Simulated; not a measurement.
**Ionisation potential and electron affinity of P (layers cut from the bulk crystal)**

How far do hybrids and GW move each band edge of P (layers cut from the bulk crystal) on an absolute scale?

Program: an electronic-structure code. Level of theory: density functionals and G0W0, plane waves, PAW, Coulomb interaction cut off across the vacuum. Results are calculated unless marked as measured.

## Step 1: The starting structure

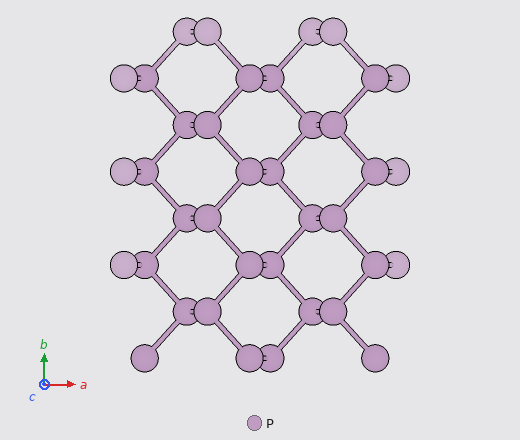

The starting structure, seen from above (phosphorus pink). 2×3×1 cells are drawn. Some periodic images of atoms are drawn too.

The cell holds 4 atoms: 4 P. Its edges and angles: a = 4.440 Å, b = 3.297 Å, c = 27.400 Å, α = 90.0°, β = 90.0°, γ = 90.0°. It derives from P. Vacuum lies along c.

The structure was relaxed with PBE-D3(BJ). The runs that relaxed it are not among those shown. The default PAW set here is soft_1. Its files were made with PBE. The Coulomb interaction is cut off across the vacuum.

## Step 2: PBE, 4×6×1 mesh

Levels along a band path, at the cheap level, show where the edges lie and whether the meshes to come will hold them.

This step: DFT, PBE, plane waves, PAW.

input.yaml reads:

```yaml
crystal:
  lattice:
    - [4.4396593299, 0.0, 0.0]
    - [0.0, 3.2973472277, 0.0]
    - [0.0, 0.0, 27.4]
  atoms:
    - { symbol: P, position: [0.4175149717, 0.3983795, 0.4612761587] }
    - { symbol: P, position: [0.0824850283, 0.8983795, 0.4612761587] }
    - { symbol: P, position: [0.9175149717, 0.8983795, 0.5387238413] }
    - { symbol: P, position: [0.5824850283, 0.3983795, 0.5387238413] }
  periodic: [true, true, false]
kpoints:
  mp_grid: { grid: [4, 6, 1] }
  band_path:
    path: [[0, 0, 0], [0.5, 0, 0], [0.5, 0.5, 0], [0, 0.5, 0], [0, 0, 0]]
    npoints: 10
hamiltonian:
  xc: pbe
  pseudopotentials: { kind: paw, paw: { folder: "./paw" } }
scf:
  occupations: { method: fermi_dirac, width: 0.02 }
  n_extra_bands: 5
output:
  eigenvalues: true
  write_density: true
  write_potential: true
  elf: true
  volumetric_format: npy
```

Command:

```console
> dft run input.yaml --threads 3 --pin off --max-ram 92160MiB --backend cuda --events-out ev --progress --plain --runs-dir out --devices 1 --max-vram 13GiB
```

Numbers of over 12 decimals in the logs are rounded to 6 here.

Log:

```text
scf.n_extra_bands = 5 over 10 filled bands (N_el = 20.0): the run solves 15 bands
GPUs: using 1 of 1 available (devices: 1).
Engine: dft, x86_64-unknown-linux-gnu
Pseudopotentials: kind: paw
Pseudopotential: P, paw, valence charge 5, recommended cutoff 420 eV (normal), <dir>
Functional definition: PBE
  parameter kappa = 0.804
  parameter beta = 0.066725
  exchange = pbe_x(kappa = kappa, mu = beta*pi^2/3)
  correlation = pbe_c(beta = beta)
device memory: the entry about to start is reckoned to put 1.7 GiB on a device that reports 69.2 GiB free (of which the cap on the GPU budget leaves the run 13.0 GiB)
GPU FFT provider: cuFFT
GPU libraries: cuBLAS 13.8.2, cuFFT 12.4.0, cuSOLVER 12.3.4
Crystal: 4 atoms, lattice volume = 401.111 Å³
Basis set: ecut = 420 eV, 7891 PW (Γ)
Bands: 15, of which v1, the nominal top of the filled ones, is band 10 counted from 1 (9 counted from 0)
Symmetry: 8 space group operations
Space group: Pmna (ITA 53), of the structure as read, at distance tolerance 7.4e-5 Å
k-points: 12 of 24
Non-local potential: P, projectors of the file, l = 0: 2, l = 1: 2, l = 2: 1
PAW form: soft (Blöchl's): semilocal exchange-correlation on the pseudo side does not see the compensation charge
PAW one-centre angular grid: P, 110 points (default); XC on 64 Gauss nodes
Initial density: superposition of atomic densities (neutral atoms: chi_scale 0, normalization atom)
Initial wavefunctions: pseudopotential atomic-orbital guess
GPU buffer pool allocated for 138240 grid points (all kernels)
GPU transforms: local potential and band sums: pruned to the plane-wave sphere, on 30×24×192
Functional: x = pbe(κ = 0.804, μ = 0.219515), c = pbe(β = 0.066725)
SCF iter   1: F=—  HF=-3022.824752 eV  |F-HF|=—  |Δ(HF+E_count)|=         —  Δρ=1.74e-2  dr2=9.01e-1  ethr=3.10e-3  ⟨swp⟩=17.3  Hψ=2394  notcnv=0
preconditioner: auto → Resta (q_TF=auto, 1.655 Å⁻¹)  ε∞=1.8  [insulator: Δε(μ)=0.891 eV  Ē_g=9.322 eV  σ=0.020 eV  W_gap=1.00  n_scr=28 (ndim 8)  ℏωp=8.3 eV  f_vac=0.742  D(μ)=0.00/eV (n_scr^D=0)  ε∞_Penn≈1.8  vacuum switching on, ρ_ref=6.3e-3 e/Å³]
SCF iter   2: F=—  HF=-3022.647699 eV  |F-HF|=—  |Δ(HF+E_count)|=   1.77e-1  Δρ=8.96e-3  dr2=2.27e-1  ethr=3.10e-3  ⟨swp⟩=1.4  Hψ=281  notcnv=0
SCF iter   3: F=—  HF=-3022.613390 eV  |F-HF|=—  |Δ(HF+E_count)|=   3.43e-2  Δρ=1.03e-3  dr2=5.16e-3  ethr=1.13e-3  ⟨swp⟩=3.8  Hψ=392  notcnv=0
SCF iter   4: F=—  HF=-3022.610983 eV  |F-HF|=—  |Δ(HF+E_count)|=   2.41e-3  Δρ=2.39e-4  dr2=4.39e-4  ethr=2.58e-5  ⟨swp⟩=3.5  Hψ=524  notcnv=0
SCF iter   5: F=—  HF=-3022.610946 eV  |F-HF|=—  |Δ(HF+E_count)|=   3.69e-5  Δρ=1.10e-4  dr2=7.83e-5  ethr=2.19e-6  ⟨swp⟩=3.2  Hψ=373  notcnv=0
SCF iter   6: F=—  HF=-3022.610911 eV  |F-HF|=—  |Δ(HF+E_count)|=   3.54e-5  Δρ=1.31e-5  dr2=7.88e-7  ethr=3.91e-7  ⟨swp⟩=3.0  Hψ=372  notcnv=0
SCF iter   7: F=—  HF=-3022.610911 eV  |F-HF|=—  |Δ(HF+E_count)|=   7.28e-7  Δρ=4.23e-6  dr2=1.39e-7  ethr=5.00e-10  ⟨swp⟩=9.1  Hψ=998  notcnv=0
SCF iter   8: F=-3022.610911 eV  HF=-3022.610911 eV  |F-HF|=8.04e-10  |Δ(HF+E_count)|=   3.18e-8  Δρ=4.18e-7  dr2=1.32e-9  ethr=5.00e-10  ⟨swp⟩=2.6  Hψ=379  notcnv=0
SCF 1 converged in 8 iterations: F = -3022.610911 eV  dr2 = 1.32e-9
[...]
device memory: the entry about to start is reckoned to put 3.0 GiB on a device that reports 71.4 GiB free (of which the cap on the GPU budget leaves the run 13.0 GiB)
NSCF: frozen V_eff on 41 k-points, pencils in batches of 32, up to order 68
WARN: The output density's exchange-correlation potential varies sharply where the density is thin. Do not read a vacuum level from v_tot or v_xc, or from such a field of the output density. On a cell that repeats whose density bears no net charge and no dipole along the vacuum's axis use v_es (v_loc + v_h of the components); under efield.dipole_correction with no amplitude use v_es + v_field, which holds any externa [...]
SCF converged after 8 iterations
Free energy (F): -3022.610911 eV
Harris-Foulkes:  -3022.610911 eV  (|F-HF|=8.04e-10)
Internal energy: -3022.610911 eV  (E = F + TS)
E sigma→0 (E₀):  -3022.610911 eV
Fermi energy:    -4.542415 eV
--- Per-component energies (eV) ---
  E_band       = -222.417608
  E_kinetic    = 273.411202
  E_local      = -13751.125206  (includes V_loc(G=0)·N_el)
  E_nonlocal   = 130.265406
  E_hartree    = 6699.045587
  E_xc         = -290.313580
  E_vxc        = -242.281048  (∫ρ·V_xc dr)
  E_paw        = -2232.620133  (= ΣΔE_a)
  E_vpaw       = -30.781054  (= ΣTr[D̂ρ^β])
  E_aug_tail   = -0.000001  (compensation charges beyond the density's cutoff)
  E_ewald      = 6148.725814
  E_smearing   = -0.000000  (= −TS)
  E_closure    = -0.000000  (closes the sum)
  Σ components = -3022.610911   (vs F -3022.610911, Δ=0.00e0)
--- Band table (eV; the first three rows and the last of 12) ---
  k-point 0: bands = [... 6 lower, -8.3918, -6.7811, -6.6930, -4.9102, -4.1747, -3.3679, -2.2188, -1.4751, ... 1 higher]
  k-point 1: bands = [... 6 lower, -9.3157, -7.7687, -6.6423, -5.0576, -3.8573, -2.8787, -1.0948 (-1.0948°), -0.7389, ... 1 higher]
  k-point 2: bands = [... 6 lower, -8.5095, -7.7089, -6.7829, -5.8919, -3.9359, -3.0049, -2.7303, -2.2379, ... 1 higher]
  k-point 11: bands = [... 6 lower, -9.7725, -9.7725, -6.2127, -6.2127, -2.5119, -2.5119, -0.6695, -0.6695, ... 1 higher]
  ° read free of the cell's end (the report's vacuum.weakly_bound_levels)
```

The job ended after 18 s (1 × NVIDIA H100 80GB HBM3 (shared by 6 runs) with 3 threads of AMD EPYC 7R13 (Zen 3), shared host; peak memory 0.97 GiB; 3.6 s of CPU time).

Numbers from this step:

```
filled bands                    : 10
gap                             : 0.7343 eV
valence top at                  : k = (0.000, 0.050, 0.000)
conduction bottom at            : Γ
least direct gap                : 0.7355 eV
cell height                     : 27.4 Å
thickness between outer atoms   : 2.122 Å
ionisation potential (top face) : 4.909 eV
electron affinity (top face)    : 4.175 eV
```

The gap is indirect, with the least direct gap 0.001 eV higher.

Planar mean of the electrostatic potential energy against height above the sheet's middle:

```csv
height above the sheet's middle (Å),planar mean of the electrostatic potential energy (eV)
-5,-4.8e-4
-4,-0.00881
-3,-0.178
-2,-3.61
-1,-18.1
0,-5.26
1,-18.1
2,-3.61
3,-0.178
4,-0.00881
5,-4.8e-4
```

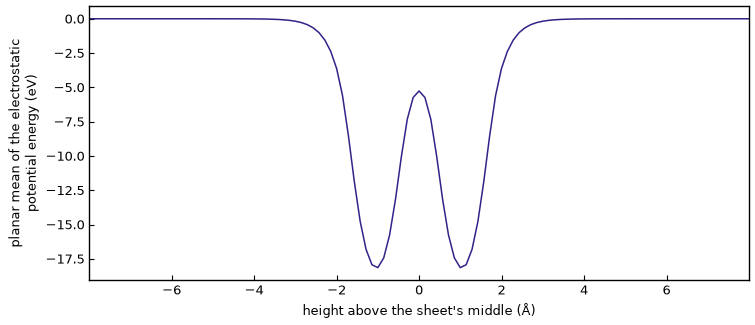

Planar mean of the electrostatic potential energy, plotted against height above the sheet's middle.

## Step 3: r2SCAN, 6×8×1 mesh

The meta-GGA depends on the orbitals through the kinetic-energy density, which usually opens the gap somewhat.

This step: DFT, r2SCAN, plane waves, PAW.

input.yaml, the sections that differ from step 2:

```yaml
kpoints:
  mp_grid: { grid: [6, 8, 1] }
  band_path:
    path:
      - [0.0, 0.0, 0.0]
      - [0.5, 0.0, 0.0]
      - [0.5, 0.5, 0.0]
      - [0.0, 0.5, 0.0]
      - [0.0, 0.05, 0.0]
    npoints: 1
hamiltonian:
  xc: r2scan
  pseudopotentials: { kind: paw, paw: { folder: "./paw" } }
scf:
  occupations: { method: fixed }
  n_extra_bands: 5
# crystal, output: as in step 2
```

Log:

```text
[...]
GPUs: using 1 of 1 available (devices: 1).
[...]
GPU FFT provider: cuFFT
GPU libraries: cuBLAS 13.8.2, cuFFT 12.4.0, cuSOLVER 12.3.4
Crystal: 4 atoms, lattice volume = 401.111 Å³
Basis set: ecut = 500 eV, 10067 PW (Γ), exchange–correlation on 144×100×800 points (64 copies of the dense FFT grid, shifted against one another)
Bands: 15, of which v1, the nominal top of the filled ones, is band 10 counted from 1 (9 counted from 0)
Symmetry: 8 space group operations
[...]
k-points: 20 of 48
[...]
GPU buffer pool allocated for 180000 grid points (all kernels)
[...]
SCF iter   1: F=—  HF=-3036.450442 eV  |F-HF|=—  |Δ(HF+E_count)|=         —  Δρ=1.75e-2  dr2=8.32e-1  dr2_τ=4.71e-2  ethr=3.10e-3  ⟨swp⟩=7.8  Hψ=2298  notcnv=0  defer=59
[...]
SCF iter   9: F=-3036.495405 eV  HF=-3036.495405 eV  |F-HF|=1.71e-9  |Δ(HF+E_count)|=   6.63e-8  Δρ=6.85e-7  dr2=2.96e-9  dr2_τ=8.24e-11  ethr=5.00e-10  ⟨swp⟩=20.9  Hψ=2683  notcnv=0
SCF 1 converged in 9 iterations: F = -3036.495405 eV  dr2 = 2.96e-9
[...]
NSCF: frozen V_eff on 5 k-points
[...]
SCF converged after 9 iterations
Free energy (F): -3036.495405 eV
[...]
Internal energy: -3036.495405 eV  (E = F + TS)
E sigma→0 (E₀):  -3036.495405 eV
Fermi energy:    -5.089212 eV
[...]
--- Band table (eV; the first three rows and the last of 20) ---
  k-point 0: bands = [... 6 lower, -8.7717, -7.0260, -6.9812, -5.0892, -4.1861, -3.2697, -2.0972, -1.4414, ... 1 higher]
  k-point 1: bands = [... 6 lower, -9.6483, -7.8299, -6.9431, -5.1508, -3.9978, -2.3586, -1.8153, -0.8436, ... 1 higher]
  k-point 2: bands = [... 6 lower, -9.3168, -8.2050, -6.8706, -5.5808, -3.6185, -3.4470, -1.5243, -1.1736, ... 1 higher]
  k-point 19: bands = [... 6 lower, -10.1193, -10.1193, -6.4660, -6.4660, -2.4407, -2.4407, -0.5488, -0.5488, ... 1 higher]
```

Wall time 18 s (1 × NVIDIA H100 80GB HBM3 (shared by 6 runs) with 3 threads); peak memory 1.5 GiB; 10 s of CPU time.

Numbers from this step:

```
gap                             : 0.9030 eV
valence top at                  : k = (0.000, 0.050, 0.000)
conduction bottom at            : Γ
least direct gap                : 0.9031 eV
cell height                     : 27.40 Å
thickness between outer atoms   : 2.122 Å
ionisation potential (top face) : 5.089 eV
electron affinity (top face)    : 4.186 eV
```

The gap stands +0.17 eV against PBE.

## Step 4: HSE06, 4×6×1 mesh

The screened hybrid is the usual rung above semilocal functionals: a quarter of exact exchange, cut off beyond a few ångström.

This step: DFT, HSE06, plane waves, PAW.

Edit input.yaml of step 3 so:

```diff
@@ -12,3 +12,3 @@
 kpoints:
-  mp_grid: { grid: [6, 8, 1] }
+  mp_grid: { grid: [4, 6, 1] }
   band_path:
@@ -22,3 +22,3 @@
 hamiltonian:
-  xc: r2scan
+  xc: hse06
   pseudopotentials: { kind: paw, paw: { folder: "./paw" } }
@@ -27,7 +27,4 @@
   n_extra_bands: 5
+  convergence: { dr2_threshold: 1.0e-10 }
 output:
   eigenvalues: true
-  write_density: true
-  write_potential: true
-  elf: true
-  volumetric_format: npy
```

Log:

```text
[...]
GPUs: using 1 of 1 available (devices: 1).
[...]
davidson cushion auto → on  (no smearing: the cushion is to keep the highest requested band from converging to the state above it; pin scf.eigensolver.cushion to override)
[...]
GPU FFT provider: cuFFT
GPU libraries: cuBLAS 13.8.2, cuFFT 12.4.0, cuSOLVER 12.3.4
Crystal: 4 atoms, lattice volume = 401.111 Å³
Basis set: ecut = 420 eV, 7891 PW (Γ)
[...]
k-point 0: bands = [... 6 lower, -9.1389, -7.3957, -7.2756, -5.3511, -3.9405, -3.0653, -1.7519, -0.9429, ... 1 higher]
  k-point 1: bands = [... 6 lower, -10.2224, -8.4505, -7.2550, -5.5166, -3.5930, -2.5313, -0.6099, -0.1733, ... 1 higher]
  k-point 2: bands = [... 6 lower, -9.3154, -8.4304, -7.4096, -6.4138, -3.7145, -2.6449, -2.3941, -1.8718, ... 1 higher]
  k-point 11: bands = [... 6 lower, -10.7084, -10.7084, -6.8033, -6.8033, -2.1568, -2.1568, -0.1211, -0.1211, ... 1 higher]
  the weakly bound empty levels are not read free of the cell's end (exact_exchange)
[key lines of the parts left out:]
Free energy (F): -3024.407665 eV
Fermi energy:    -5.351137 eV
```

Wall time 39 s (1 × NVIDIA H100 80GB HBM3 (shared by 6 runs) with 3 threads); peak memory 1.8 GiB.

This step gave:

* gap: 1.411 eV
* valence top at: Γ
* conduction bottom at: Γ
* least direct gap: 1.411 eV
* ionisation potential (top face): 5.351 eV
* electron affinity (top face): 3.940 eV

The gap stands +0.68 eV against PBE.

## Step 5: PBE0, 4×6×1 mesh

PBE0 differs from HSE06 by long-range exchange, so the pair shows what that tail is worth.

This step: DFT, PBE0, plane waves, PAW.

Edit input.yaml of step 4 so:

```diff
@@ -22,3 +22,3 @@
 hamiltonian:
-  xc: hse06
+  xc: pbe0
   pseudopotentials: { kind: paw, paw: { folder: "./paw" } }
@@ -27,4 +27,7 @@
   n_extra_bands: 5
-  convergence: { dr2_threshold: 1.0e-10 }
 output:
   eigenvalues: true
+  write_density: true
+  write_potential: true
+  elf: true
+  volumetric_format: npy
```

Log:

```text
[...]
GPUs: using 1 of 1 available (devices: 1).
[...]
GPU FFT provider: cuFFT
GPU libraries: cuBLAS 13.8.2, cuFFT 12.4.0, cuSOLVER 12.3.4
Crystal: 4 atoms, lattice volume = 401.111 Å³
Basis set: ecut = 420 eV, 7891 PW (Γ)
Bands: 15, of which v1, the nominal top of the filled ones, is band 10 counted from 1 (9 counted from 0)
Symmetry: 8 space group operations
[...]
k-points: 12 of 24
[...]
k-point 0: bands = [... 6 lower, -9.5189, -7.7891, -7.6333, -5.6990, -3.6013, -2.7187, -1.3974, -0.5675, ... 1 higher]
  k-point 1: bands = [... 6 lower, -10.6448, -8.8259, -7.6340, -5.8671, -3.2481, -2.1833, -0.2386, 0.2010, ... 1 higher]
  k-point 2: bands = [... 6 lower, -9.7141, -8.8043, -7.7849, -6.7825, -3.3815, -2.2854, -2.0411, -1.5066, ... 1 higher]
  k-point 11: bands = [... 6 lower, -11.1317, -11.1317, -7.1770, -7.1770, -1.8030, -1.8030, 0.2638, 0.2638, ... 1 higher]
  the weakly bound empty levels are not read free of the cell's end (exact_exchange)
[key lines of the parts left out:]
Free energy (F): -3025.122224 eV
Fermi energy:    -5.699004 eV
```

Wall time 36 s (1 × NVIDIA H100 80GB HBM3 (shared by 6 runs) with 3 threads); peak memory 1.8 GiB; 23 s of CPU time.

Numbers from this step:

- gap: 2.098 eV
- valence top at: Γ
- conduction bottom at: Γ
- least direct gap: 2.098 eV
- ionisation potential (top face): 5.699 eV
- electron affinity (top face): 3.601 eV

The gap stands +1.36 eV against PBE.

## Step 6: G0W0@PBE, 117 bands, 6×8×1 mesh

G0W0 replaces the xc potential by the self-energy, built once from these orbitals. Only a window of levels is corrected, while the sums run over the empty bands that the input names.

This step: G0W0 on PBE, plane waves, PAW.

input.yaml reads:

```yaml
crystal:
  lattice:
    - [4.4396593299, 0.0, 0.0]
    - [0.0, 3.2973472277, 0.0]
    - [0.0, 0.0, 27.4]
  atoms:
    - { symbol: P, position: [0.4175149717, 0.3983795, 0.4612761587] }
    - { symbol: P, position: [0.0824850283, 0.8983795, 0.4612761587] }
    - { symbol: P, position: [0.9175149717, 0.8983795, 0.5387238413] }
    - { symbol: P, position: [0.5824850283, 0.3983795, 0.5387238413] }
  periodic: [true, true, false]
kpoints:
  mp_grid: { grid: [6, 8, 1] }
hamiltonian:
  xc: pbe
  pseudopotentials: { kind: paw, paw: { folder: "./paw" } }
scf:
  occupations: { method: fixed }
gw:
  n_empty_bands: 107
  ecut_chi: 24.0
  qp_bands: [v2, c2]
  qp_kpoints: band_edges
  screening: { model: contour_deformation }
```

Log:

```text
GPUs: using 1 of 1 available (devices: 1).
[...]
GPU FFT provider: cuFFT
GPU libraries: cuBLAS 13.8.2, cuFFT 12.4.0, cuSOLVER 12.3.4
Crystal: 4 atoms, lattice volume = 401.111 Å³
Basis set: ecut = 420 eV, 7891 PW (Γ)
Bands: 14, of which v1, the nominal top of the filled ones, is band 10 counted from 1 (9 counted from 0)
Symmetry: 8 space group operations
[...]
k-points: 20 of 48
[...]
16    12     -2.2045    -8.7565    -3.5225   -13.6153  0.6932    -1.0954    -0.8683  root ?
    19     9     -6.2208   -15.4932     2.2261   -13.2444  0.6823    -6.2435    -6.2435  root
    19    10     -6.2208   -15.4932     2.2261   -13.2444  0.6823    -6.2435    -6.2435  root
    19    11     -2.5187    -7.4330    -3.5886   -11.8557  0.7001    -1.5948    -1.6847  root ?
    19    12     -2.5187    -7.4330    -3.5886   -11.8557  0.7001    -1.5948    -1.6847  root ?
[key lines of the parts left out:]
SCF converged after 8 iterations
Free energy (F): -3022.627271 eV
Fermi energy:    -4.918499 eV
```

Wall time 30 s (1 × NVIDIA H100 80GB HBM3 (shared by 6 runs) with 3 threads); peak memory 1.5 GiB.

This step gave:

| Item | Value |
| --- | --- |
| bands summed | 117 |
| plane waves in the screening matrix | 117 |
| G0W0 gap on the mesh | 1.431 eV |
| k of the valence top | 0, 0, 0 |
| k of the conduction bottom | 0, 0.125, 0 |
| starting gap on the mesh | 0.7373 eV |
| least direct G0W0 gap on the computed points | 1.440 eV |

The gap on the mesh goes from 0.74 eV to 1.43 eV, a correction of +0.69 eV, though a band edge has moved to another state. The program marks an edge row as in doubt.

## Step 7: G0W0@PBE, 312 bands, 6×8×1 mesh

Another rung: the empty bands reach about as high as the screening cutoff, so the two stay in balance.

Edit input.yaml of step 6 so:

```diff
@@ -19,4 +19,4 @@
 gw:
-  n_empty_bands: 107
-  ecut_chi: 24.0
+  n_empty_bands: 302
+  ecut_chi: 48.0
   qp_bands: [v2, c2]
```

Log:

```text
GPUs: using 1 of 1 available (devices: 1).
[...]
GPU FFT provider: cuFFT
GPU libraries: cuBLAS 13.8.2, cuFFT 12.4.0, cuSOLVER 12.3.4
Crystal: 4 atoms, lattice volume = 401.111 Å³
Basis set: ecut = 420 eV, 7891 PW (Γ)
Bands: 14, of which v1, the nominal top of the filled ones, is band 10 counted from 1 (9 counted from 0)
Symmetry: 8 space group operations
[...]
k-points: 20 of 48
[...]
16    12     -2.2045    -8.7565    -4.1938   -13.6153  0.6830    -1.4247    -1.5395  root ?
    19     9     -6.2208   -15.4932     1.9658   -13.2444  0.6729    -6.5130    -6.5039  root
    19    10     -6.2208   -15.4932     1.9658   -13.2444  0.6729    -6.5130    -6.5039  root
    19    11     -2.5187    -7.4330    -3.8449   -11.8557  0.6923    -1.8767    -1.9409  root
    19    12     -2.5187    -7.4330    -3.8449   -11.8557  0.6923    -1.8767    -1.9409  root
[key lines of the parts left out:]
SCF converged after 8 iterations
Free energy (F): -3022.627271 eV
Fermi energy:    -4.918499 eV
```

Run time: 36 s. Hardware: 1 × NVIDIA H100 80GB HBM3 (shared by 6 runs) with 3 threads; peak memory 2.2 GiB.

This step gave:

```yaml
bands_summed: 312
plane_waves_in_the_screening_matrix: 309
g0w0_gap_on_the_mesh: 1.400 eV
k_of_the_valence_top: 0, 0, 0
k_of_the_conduction_bottom: 0, 0, 0
starting_gap_on_the_mesh: 0.7373 eV
least_direct_g0w0_gap_on_the_computed_points: 1.400 eV
```

Against the run with 6×8×1 mesh, 107 empty bands, screening to 24 eV, the gap moves by −0.03 eV.

(Part 1 of 2 ends here.)

[Paths, hosts, dates, memory and timing lines, banners, echoed tables and standing remarks are left out of the program output.]

[Logs are printed without paths, hosts, clocks, repeated set-up lines and the standing remarks that a program may print on its own settings, such as how far it seeks lower states.]

[Runs of the session that timed out or met a known fault of the program may be left out.]

[Cells called generated may have been cut or substituted from an entry of the Crystallography Open Database or the Materials Project.]

[Hosts, paths, dates, database ids (printed as entryN), source tags and the programs' standing remarks are cut or masked in the printed files.]
